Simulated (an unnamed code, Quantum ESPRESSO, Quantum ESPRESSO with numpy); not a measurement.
# Quantum ESPRESSO and the unnamed code on the carriers of GaN, part 2 of 3

How far can the band-edge numbers of GaN be trusted? Compute them twice, with different programs.

Quantum ESPRESSO 7.5 and the unnamed code; DFT LDA, scalar-relativistic, plane waves, PseudoDojo stringent norm-conserving pseudopotentials (the session's first sound run).

So far. Step 2 (Ground state, Quantum ESPRESSO): At this level the gap is 0.62 eV on the k-mesh of the self-consistent run, which can miss the band edges.

## (3) Bands over the whole zone, Quantum ESPRESSO

Transport needs the bands over the whole zone. They are solved at fixed density on 22×22×22 points, with empty bands.

File nscf.in:

```
 &control
  verbosity = 'high'
    calculation='nscf',
    prefix='x',
    outdir='./tmp',
    pseudo_dir='./pseudo',
 /
 &system
  nbnd = 21
    ibrav=0,
    nat=2,
    ntyp=2,
    ecutwfc=114.0,
    occupations='smearing',
    smearing='gaussian',
    degauss=0.002,
 /
 &electrons
  diago_full_acc = .true.
  diago_thr_init = 1.0d-9
    conv_thr=1.0d-12,
    mixing_beta=0.7,
    electron_maxstep=100,
 /
ATOMIC_SPECIES
 Ga     69.7230  Ga.upf
 N      14.0070  N.upf
CELL_PARAMETERS angstrom
     0.000000000    2.090833171    2.090833171
     2.090833171    0.000000000    2.090833171
     2.090833171    2.090833171    0.000000000
ATOMIC_POSITIONS crystal
 Ga     0.000000000   0.000000000   0.000000000
 N      0.500000000   0.500000000   0.500000000
K_POINTS automatic
 22 22 22 0 0 0
```

Launch:

```bash
OMP_NUM_THREADS=1 mpirun -n 4 pw.x -nk 4 -in nscf.in > nscf.out
```

Output:

```text
[banner, memory and clock lines left out]
Program PWSCF v.7.5

     Atomic positions and unit cell read from directory:
     ./tmp/x.save/

     Message from routine setup:
     using ibrav=0 with symmetry is DISCOURAGED, use correct ibrav instead

     G-vector sticks info

     bravais-lattice index     =            0
     lattice parameter (alat)  =       5.5877  a.u.
     unit-cell volume          =     123.3629 (a.u.)^3
     number of atoms/cell      =            2
     number of atomic types    =            2
     number of electrons       =        26.00
     number of Kohn-Sham states=           21
     kinetic-energy cutoff     =     114.0000  Ry
     charge density cutoff     =     456.0000  Ry
     Exchange-correlation= SLA  PW   NOGX NOGC
                           (   1   4   0   0   0   0   0)

     celldm(1)=   5.587702  celldm(2)=   0.000000  celldm(3)=   0.000000
     celldm(4)=   0.000000  celldm(5)=   0.000000  celldm(6)=   0.000000

     crystal axes: (cart. coord. in units of alat)
               a(1) = (   0.000000   0.707107   0.707107 )
               a(2) = (   0.707107   0.000000   0.707107 )
               a(3) = (   0.707107   0.707107   0.000000 )

     reciprocal axes: (cart. coord. in units 2 pi/alat)
               b(1) = ( -0.707107  0.707107  0.707107 )
               b(2) = (  0.707107 -0.707107  0.707107 )
               b(3) = (  0.707107  0.707107 -0.707107 )

     PseudoPot. # 1 for Ga read from file:
     ./pseudo/Ga.upf
     Pseudo is Norm-conserving + core correction, Zval = 21.0
     Using radial grid of 1858 points,  6 beta functions with:
                l(1) =   0
                l(2) =   0
                l(3) =   1
                l(4) =   1
                l(5) =   2
                l(6) =   2

     PseudoPot. # 2 for N  read from file:
     ./pseudo/N.upf
     Pseudo is Norm-conserving + core correction, Zval =  5.0
     Using radial grid of 1058 points,  4 beta functions with:
                l(1) =   0
                l(2) =   0
                l(3) =   1
                l(4) =   1

     atomic species   valence    mass     pseudopotential
     Ga               21.00    69.72300     Ga( 1.00)
     N                 5.00    14.00700     N ( 1.00)

     48 Sym. Ops., with inversion, found

   Cartesian axes

     site n.     atom                  positions (alat units)
         1        Ga     tau(   1) = (   0.0000000   0.0000000   0.0000000  )
         2        N      tau(   2) = (   0.7071068   0.7071068   0.7071068  )

   Crystallographic axes

     site n.     atom                  positions (cryst. coord.)
         1        Ga     tau(   1) = (  0.0000000  0.0000000  0.0000000  )
         2        N      tau(   2) = (  0.5000000  0.5000000  0.5000000  )

     number of k points=   328  Gaussian smearing, width (Ry)=  0.0020
                       cart. coord. in units 2pi/alat
        k(    1) = (   0.0000000   0.0000000   0.0000000), wk =   0.0001878
        k(    2) = (   0.0321412   0.0321412  -0.0321412), wk =   0.0015026
        k(    3) = (   0.0642824   0.0642824  -0.0642824), wk =   0.0015026
        k(    4) = (   0.0964237   0.0964237  -0.0964237), wk =   0.0015026
        k(    5) = (   0.1285649   0.1285649  -0.1285649), wk =   0.0015026
        k(    6) = (   0.1607061   0.1607061  -0.1607061), wk =   0.0015026
        [...]

                       cryst. coord.
        k(    1) = (   0.0000000   0.0000000   0.0000000), wk =   0.0001878
        k(    2) = (   0.0000000   0.0000000   0.0454545), wk =   0.0015026
        k(    3) = (   0.0000000   0.0000000   0.0909091), wk =   0.0015026
        k(    4) = (   0.0000000   0.0000000   0.1363636), wk =   0.0015026
        k(    5) = (   0.0000000   0.0000000   0.1818182), wk =   0.0015026
        k(    6) = (  -0.0000000  -0.0000000   0.2272727), wk =   0.0015026
        [...]

     Dense  grid:    20179 G-vectors     FFT dimensions: (  40,  40,  40)

     The potential is recalculated from file :
     ./tmp/x.save/charge-density

     Starting wfcs are   17 randomized atomic wfcs +    4 random wfcs

     Band Structure Calculation
     Davidson diagonalization with overlap

     Computing kpt #:     1  of    82 on this pool

     Computing kpt #:     2  of    82 on this pool

     Computing kpt #:     3  of    82 on this pool

     Computing kpt #:     4  of    82 on this pool

     Computing kpt #:     5  of    82 on this pool

     Computing kpt #:     6  of    82 on this pool

     Computing kpt #:     7  of    82 on this pool

     Computing kpt #:     8  of    82 on this pool

     Computing kpt #:     9  of    82 on this pool

     Computing kpt #:    10  of    82 on this pool

     Computing kpt #:    11  of    82 on this pool

     Computing kpt #:    12  of    82 on this pool

     Computing kpt #:    13  of    82 on this pool

     Computing kpt #:    14  of    82 on this pool

     Computing kpt #:    15  of    82 on this pool

     Computing kpt #:    16  of    82 on this pool

[...]
Computing kpt #:    75  of    82 on this pool

     Computing kpt #:    76  of    82 on this pool

     Computing kpt #:    77  of    82 on this pool

     Computing kpt #:    78  of    82 on this pool

     Computing kpt #:    79  of    82 on this pool

     Computing kpt #:    80  of    82 on this pool

     Computing kpt #:    81  of    82 on this pool

     Computing kpt #:    82  of    82 on this pool

     ethr =  1.00E-09,  avg # of iterations = 24.6

     End of band structure calculation

          k = 0.0000 0.0000 0.0000 (  2637 PWs)   bands (ev):

  -126.0653 -77.2924 -77.2924 -77.2924  -1.5942   1.7171   1.7171   1.7171
     1.8293   1.8293  15.3515  15.3515  15.3515  18.5873  30.7126  30.7126
    30.7126  31.9059  31.9059  31.9059  32.0800

          k = 0.0321 0.0321-0.0321 (  2580 PWs)   bands (ev):

  -126.0653 -77.2925 -77.2924 -77.2924  -1.5517   1.7153   1.7200   1.7200
     1.8257   1.8257  15.0680  15.3567  15.3567  18.8222  29.7617  30.5715
    30.5715  31.8631  31.8631  31.9238  33.1127

          k = 0.0643 0.0643-0.0643 (  2556 PWs)   bands (ev):

  -126.0653 -77.2927 -77.2924 -77.2924  -1.4251   1.7099   1.7266   1.7266
     1.8169   1.8169  14.3831  15.3726  15.3726  19.3571  28.5153  30.0787
    30.0787  31.8257  31.9408  31.9408  34.7681

          k = 0.0964 0.0964-0.0964 (  2556 PWs)   bands (ev):

  -126.0652 -77.2932 -77.2925 -77.2925  -1.2168   1.7015   1.7290   1.7290
     1.8111   1.8111  13.5101  15.3991  15.3991  19.9649  27.4135  29.3261
    29.3261  31.6967  32.2641  32.2641  36.5497

     [... levels at further points cut ...]
          k =-0.7071 0.3214-0.0000 (  2528 PWs)   bands (ev):

  -126.0649 -77.2956 -77.2953 -77.2942   0.3339   1.6859   1.7497   1.7554
     2.0228   4.8520  10.0661  10.6390  11.1348  20.9962  26.0547  26.1141
    26.6188  33.9419  35.4606  43.7318  45.9730

     the Fermi energy is    16.2041 ev
     (compare with:    16.2357 eV, computed in scf)

     XML data file, pseudopotentials, collected wavefunctions
```

Numbers from this step:

```yaml
gap_on_the_band_mesh: 0.6132 eV
```

## (4) Effective masses, Quantum ESPRESSO

Central differences along 13 directions give the curvature at each extremum. Two step lengths are used, which the caption names.

bands.in, as its differences from nscf.in of step 3:

```diff
@@ -2,3 +2,3 @@
   verbosity = 'high'
-    calculation='nscf',
+    calculation='bands',
     prefix='x',
@@ -34,3 +34,12 @@
  N      0.500000000   0.500000000   0.500000000
-K_POINTS automatic
- 22 22 22 0 0 0
+K_POINTS crystal
+ 106
+   0.000000000 -0.500000000 -0.500000000 1
+   0.000000000 -0.486689343 -0.486689343 1
+   0.013310657 -0.500000000 -0.486689343 1
+   0.013310657 -0.486689343 -0.500000000 1
+   0.009412056 -0.490587944 -0.481175888 1
+  -0.009412056 -0.490587944 -0.500000000 1
+   0.009412056 -0.481175888 -0.490587944 1
+  -0.009412056 -0.500000000 -0.490587944 1
+      [... 98 more points cut here ...]
```

Launch:

```bash
OMP_NUM_THREADS=1 mpirun -n 4 pw.x -nk 4 -in bands.in > bands.out
```

Output:

```text
[banner, memory and clock lines left out]
Program PWSCF v.7.5

     Atomic positions and unit cell read from directory:
     ./tmp/x.save/

     Message from routine setup:
     using ibrav=0 with symmetry is DISCOURAGED, use correct ibrav instead

     G-vector sticks info

     bravais-lattice index     =            0
     lattice parameter (alat)  =       5.5877  a.u.
     unit-cell volume          =     123.3629 (a.u.)^3
     number of atoms/cell      =            2
     number of atomic types    =            2
     number of electrons       =        26.00
     number of Kohn-Sham states=           21
     kinetic-energy cutoff     =     114.0000  Ry
     charge density cutoff     =     456.0000  Ry
     Exchange-correlation= SLA  PW   NOGX NOGC
                           (   1   4   0   0   0   0   0)

     celldm(1)=   5.587702  celldm(2)=   0.000000  celldm(3)=   0.000000
     celldm(4)=   0.000000  celldm(5)=   0.000000  celldm(6)=   0.000000

     crystal axes: (cart. coord. in units of alat)
               a(1) = (   0.000000   0.707107   0.707107 )
               a(2) = (   0.707107   0.000000   0.707107 )
               a(3) = (   0.707107   0.707107   0.000000 )

     reciprocal axes: (cart. coord. in units 2 pi/alat)
               b(1) = ( -0.707107  0.707107  0.707107 )
               b(2) = (  0.707107 -0.707107  0.707107 )
               b(3) = (  0.707107  0.707107 -0.707107 )

     PseudoPot. # 1 for Ga read from file:
     ./pseudo/Ga.upf
     Pseudo is Norm-conserving + core correction, Zval = 21.0
     Using radial grid of 1858 points,  6 beta functions with:
                l(1) =   0
                l(2) =   0
                l(3) =   1
                l(4) =   1
                l(5) =   2
                l(6) =   2

     PseudoPot. # 2 for N  read from file:
     ./pseudo/N.upf
     Pseudo is Norm-conserving + core correction, Zval =  5.0
     Using radial grid of 1058 points,  4 beta functions with:
                l(1) =   0
                l(2) =   0
                l(3) =   1
                l(4) =   1

     atomic species   valence    mass     pseudopotential
     Ga               21.00    69.72300     Ga( 1.00)
     N                 5.00    14.00700     N ( 1.00)

     48 Sym. Ops., with inversion, found

   Cartesian axes

     site n.     atom                  positions (alat units)
         1        Ga     tau(   1) = (   0.0000000   0.0000000   0.0000000  )
         2        N      tau(   2) = (   0.7071068   0.7071068   0.7071068  )

   Crystallographic axes

     site n.     atom                  positions (cryst. coord.)
         1        Ga     tau(   1) = (  0.0000000  0.0000000  0.0000000  )
         2        N      tau(   2) = (  0.5000000  0.5000000  0.5000000  )

     number of k points=   106  Gaussian smearing, width (Ry)=  0.0020
                       cart. coord. in units 2pi/alat
        k(    1) = (  -0.7071068   0.0000000   0.0000000), wk =   0.0188679
        k(    2) = (  -0.6882827  -0.0000000   0.0000000), wk =   0.0188679
        k(    3) = (  -0.7071068   0.0188241   0.0000000), wk =   0.0188679
        k(    4) = (  -0.7071068   0.0000000   0.0188241), wk =   0.0188679
        k(    5) = (  -0.6937961   0.0133107  -0.0000000), wk =   0.0188679
        k(    6) = (  -0.6937961  -0.0133107   0.0000000), wk =   0.0188679
        [...]

                       cryst. coord.
        k(    1) = (   0.0000000  -0.5000000  -0.5000000), wk =   0.0188679
        k(    2) = (   0.0000000  -0.4866893  -0.4866893), wk =   0.0188679
        k(    3) = (   0.0133107  -0.5000000  -0.4866893), wk =   0.0188679
        k(    4) = (   0.0133107  -0.4866893  -0.5000000), wk =   0.0188679
        k(    5) = (   0.0094121  -0.4905879  -0.4811759), wk =   0.0188679
        k(    6) = (  -0.0094121  -0.4905879  -0.5000000), wk =   0.0188679
        [...]

     Dense  grid:    20179 G-vectors     FFT dimensions: (  40,  40,  40)

     The potential is recalculated from file :
     ./tmp/x.save/charge-density

     Starting wfcs are   17 randomized atomic wfcs +    4 random wfcs

     Band Structure Calculation
     Davidson diagonalization with overlap

     Computing kpt #:     1  of    27 on this pool

     Computing kpt #:     2  of    27 on this pool

     Computing kpt #:     3  of    27 on this pool

     Computing kpt #:     4  of    27 on this pool

     Computing kpt #:     5  of    27 on this pool

     Computing kpt #:     6  of    27 on this pool

     Computing kpt #:     7  of    27 on this pool

     Computing kpt #:     8  of    27 on this pool

     Computing kpt #:     9  of    27 on this pool

     Computing kpt #:    10  of    27 on this pool

     Computing kpt #:    11  of    27 on this pool

     Computing kpt #:    12  of    27 on this pool

     Computing kpt #:    13  of    27 on this pool

     Computing kpt #:    14  of    27 on this pool

     Computing kpt #:    15  of    27 on this pool

     Computing kpt #:    16  of    27 on this pool

[...]
Computing kpt #:    20  of    27 on this pool

     Computing kpt #:    21  of    27 on this pool

     Computing kpt #:    22  of    27 on this pool

     Computing kpt #:    23  of    27 on this pool

     Computing kpt #:    24  of    27 on this pool

     Computing kpt #:    25  of    27 on this pool

     Computing kpt #:    26  of    27 on this pool

     Computing kpt #:    27  of    27 on this pool

     ethr =  1.00E-09,  avg # of iterations = 21.5

     End of band structure calculation

          k =-0.7071 0.0000 0.0000 (  2498 PWs)   bands (ev):

  -126.0649 -77.2967 -77.2942 -77.2942  -0.0055   1.5168   1.9491   2.0227
     2.0227   5.0710   8.5004  12.7238  12.7238  16.5309  23.7357  27.9986
    30.5962  30.5962  43.6760  43.8029  45.6701

          k =-0.6883-0.0000 0.0000 (  2498 PWs)   bands (ev):

  -126.0649 -77.2967 -77.2942 -77.2942  -0.0048   1.5171   1.9489   2.0220
     2.0220   5.0402   8.5321  12.7282  12.7282  16.5437  23.7409  27.9868
    30.5901  30.5901  43.6847  43.7260  45.7588

          k =-0.7071 0.0188 0.0000 (  2498 PWs)   bands (ev):

  -126.0649 -77.2967 -77.2942 -77.2942  -0.0034   1.5174   1.9480   2.0214
     2.0227   5.0695   8.5065  12.7040  12.7135  16.5641  23.7479  27.9937
    30.5686  30.6069  43.6843  43.8136  45.3076

          k =-0.7071 0.0000 0.0188 (  2498 PWs)   bands (ev):

  -126.0649 -77.2967 -77.2942 -77.2942  -0.0034   1.5174   1.9480   2.0214
     2.0227   5.0695   8.5065  12.7040  12.7135  16.5641  23.7479  27.9937
    30.5686  30.6069  43.6843  43.8136  45.3076

     [... levels at further points cut ...]
          k = 0.0217-0.2717 0.2282 (  2541 PWs)   bands (ev):

  -126.0651 -77.2948 -77.2934 -77.2928  -0.0743   1.6480   1.6731   1.6774
     1.8156   2.0337  11.0966  13.6046  15.8603  22.1755  24.7243  25.9597
    26.9164  32.2959  34.5210  36.3851  40.9681

     XML data file, pseudopotentials, collected wavefunctions
```

This step gave:

* gap: 0.6115 eV
* least direct gap at the extrema: 3.807 eV

Principal masses from central differences at 0.008 and 0.03 1/Å; none where several bands meet, where no mass tensor could be fitted or where the gap at the point is too small for a parabola; 0.04 and 0.08 1/Å away from Γ, extrapolated to zero step, since the plane-wave count jumps with k. Band extrema:

```csv
band,point,k1,k2,k3,valleys in the zone,degeneracy,E - E_VBM (eV),direct gap there (eV),m1 (m_e),m2 (m_e),m3 (m_e),DOS mass of one valley (m_e),conductivity mass (m_e),non-parabolicity (1/eV)
conduction,X,0,0.5,0.5,3,1,0.6115,3.807,0.183,0.183,0.479,0.252,0.23,-
valence,Γ-K 0.47,0,0.1768,-0.1768,12,1,0,6.267,0.281,1.06,4.47,1.1,0.634,-
```

Cartesian directions of the cell. Directional masses, by row:

```csv
band,point,branch from the edge,offset from the edge (eV),m along 100 (m_e),m along 010 (m_e),m along 001 (m_e),m along 110 (m_e),m along 101 (m_e),m along 011 (m_e),m along 111 (m_e)
conduction,X,1,0,0.479,0.183,0.183,0.264,0.264,0.183,0.23
valence,Γ-K 0.47,1,0,4.47,0.444,0.444,0.808,0.808,0.281,0.409
```

The refined gap is 0.612 eV, 6 meV under the value on the ground-state mesh, which misses an extremum.

## (5) Transport from the interpolated bands, Quantum ESPRESSO

Boltzmann transport with one relaxation time: doping only moves the chemical potential, and τ drops out of the Seebeck and Hall coefficients.

This step: DFT LDA, scalar-relativistic, plane waves, PseudoDojo stringent norm-conserving pseudopotentials (Quantum ESPRESSO with numpy post-processing).

Numbers from this step:

```
hole density-of-states mass at 300 K     : 5.95 m_e, all valleys
electron density-of-states mass at 300 K : 0.561 m_e, all valleys; rough where light
gap used                                 : 0.6115 eV
```

Mean of the diagonal. Seebeck coefficient against n-type doping:

```csv
n-type doping (cm^-3),300 K (μV/K),600 K (μV/K),900 K (μV/K)
1.0e17,-613,-210,-88.6
1.0e18,-415,-401,-113
3.0e18,-321,-390,-160
1.0e19,-222,-302,-244
3.0e19,-,-213,-245
1.0e20,-69.2,-126,-168
3.0e20,-35.4,-69,-99.8
1.0e21,-16.9,-34.2,-50.9
```

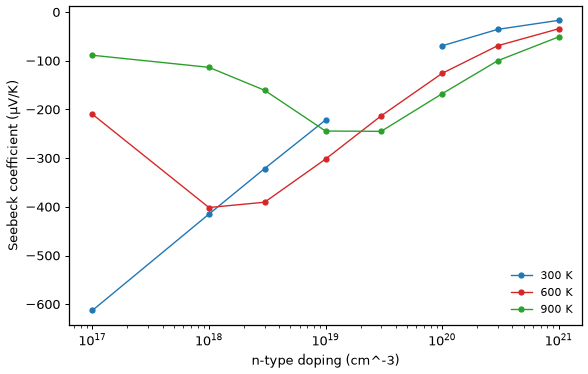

Seebeck coefficient against n-type doping.

Mean of the diagonal. Seebeck coefficient against p-type doping:

```csv
p-type doping (cm^-3),300 K (μV/K),600 K (μV/K),900 K (μV/K)
1.0e17,921,-106,-82.8
1.0e18,723,382,-55.6
3.0e18,628,640,9.9
1.0e19,524,615,234
3.0e19,431,528,467
1.0e20,329,426,461
3.0e20,242,333,377
1.0e21,157,234,276
```

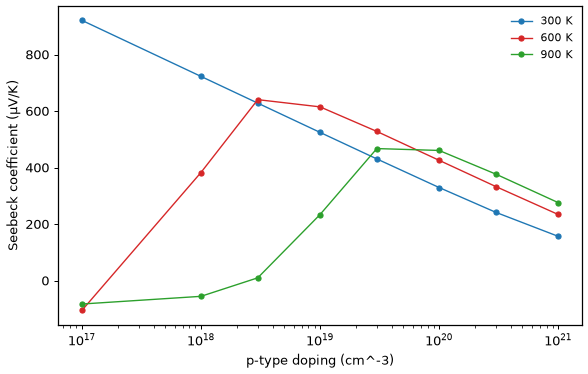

Seebeck coefficient against p-type doping.

The hot, lightly doped rows show conduction by both carriers. Its onset is set by the gap, which a semilocal level does not get right.

Settings: bands on 22×22×22 points, 2036 star functions (5 a point), sums on 120×120×120; no shift of the gap.

[end of part 2 of 3]

[Launcher and loader lines and one remark on files are left out of these logs.]

[Logs are printed without paths, hosts, clocks, repeated set-up lines and the standing remarks that a program may print on its own settings, such as how far it seeks lower states.]

[Hosts, paths, dates, database ids (printed as entryN), source tags and the programs' standing remarks are cut or masked in the printed files.]
